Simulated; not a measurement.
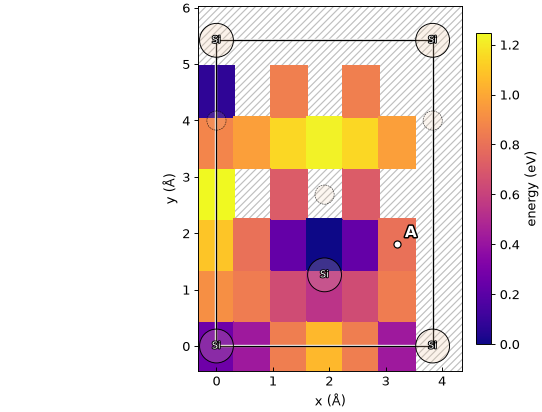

Cl on a Si(110) slab cut from the Fd-3m phase, its upper half relaxed before the scan (12 atoms of substrate and one adsorbate in a 2 × 1 cell). 
- Cl is moved over the surface cell at a fixed height above a rigid substrate; the origin of the map has the adsorbate above Si9; the height is held at 2.20 Å.
- Places are given modulo a cell vector. The map is drawn in real space over the plane of the surface.
- The grid has 6 × 6 points; 20 points were computed and 10 follow by symmetry. At 6 points there is no value.
- Places are given in fractions of the 1 × 1 surface cell.
- All energies are given in eV relative to the lowest grid point.
- The magnetic moment jumps between some neighbouring points. At a fixed height the lowest place need not be the adsorption site.
- Method: DFT PBE+D3(BJ), scalar-relativistic, plane waves, PAW. Settings: cutoff 420 eV, k-mesh 4×5×1, gaussian smearing 0.05 eV, spin-polarised.

In the figure: one coloured cell a grid point, labelled circles for the atoms of the top layer and small ones for the second layer, the outline of one cell of the plane, hatched blanks where no value was computed, the point A.

### Is A at rest? If not, where is it pushed?

A, at (5/6, 2/6) of the cell vectors, is not a stationary point. The computed force is 0.87 eV/Å in the plane, pointing left in the picture (components −0.87 and −0.02 eV/Å).

PAW datasets: the set soft_1.

Time and hardware: the run behind this (13 atoms in its input) took 1.7 h of wall time on 2 threads of Arm Neoverse N1. The command was `dft run input.yaml --threads 2 --pin off --max-ram 6144MiB --backend cpu --events-out ev --progress --plain --runs-dir out`. The host was shared, and the program was a development build.
